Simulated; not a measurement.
The input:

```
crystal:
  lattice:
    - [2.9402072087, 0.0, 0.0]
    - [-1.4701036044, 2.5462941351, 0.0]
    - [0.0, 0.0, 29.3127228384]
  atoms:
    - { symbol: Au, position: [0.3333333333, 0.6666666667, 0.2565721222] }
    - { symbol: Ag, position: [0.6666666667, 0.3333333333, 0.3380716879] }
    - { symbol: Au, position: [0.0, 0.0, 0.4188172903] }
    - { symbol: Ag, position: [0.3333333333, 0.6666666667, 0.4999999997] }
    - { symbol: Au, position: [0.6666666667, 0.3333333333, 0.5811827111] }
    - { symbol: Ag, position: [0.0, 0.0, 0.6619283124] }
    - { symbol: Au, position: [0.3333333333, 0.6666666667, 0.7434278764] }
basis:
  ecutwfc: 420
kpoints:
  mp_grid: { grid: [12, 12, 1] }
  band_path:
    path:
      - [0.5, 0, 0]
      - [0, 0, 0]
      - [0.3333333333333, 0.3333333333333, 0]
      - [0.5, 0, 0]
    npoints: 12
hamiltonian:
  xc: pbe
scf:
  occupations: { method: gaussian, width: 0.1 }
  n_extra_bands: 40
output:
  forces: true
  eigenvalues: true
  populations: true
  fatbands: true
  write_density: true
  write_potential: true
  elf: true
  volumetric_format: npy
magnetization:
  noncollinear: true
  spin_orbit: true
efield:
  axis: 3
  dipole_correction: true
  ramp_width: 0.04
```

Run as:
```bash
dft run input.yaml --threads 4 --pin off --max-ram 10240MiB --backend cpu --events-out ev --progress --plain --runs-dir out
```

What does the calculation give for the electronic structure? The path is M–Γ–K–M.

A metal: 14 spinor bands cross the Fermi level along this path (the two partners of a degenerate pair count as two). Bands cross the Fermi level on every line of the path. At M the nearest levels lie 0.30 eV below and 0.26 eV above the Fermi level.

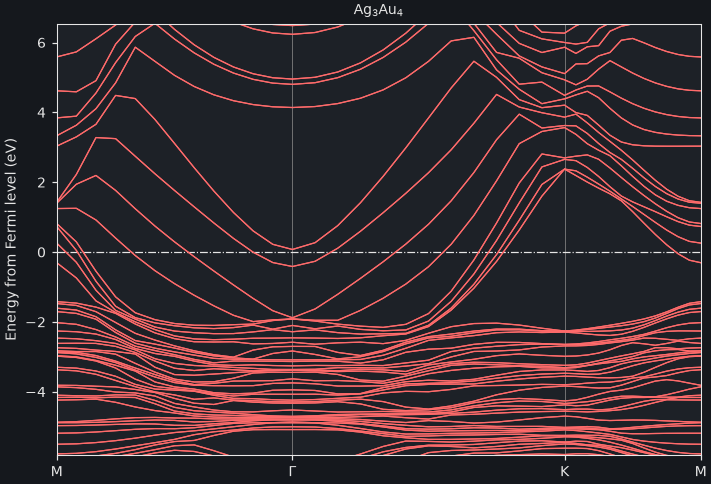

Band structure. Energies are counted from the Fermi level.

Timing: the PBE single point with spin-orbit coupling behind this (7 atoms in its input) took 4.1 min on 4 threads of Arm Neoverse V2, with a peak memory of 3.3 GiB. The host was shared with other jobs. The program was a development build.
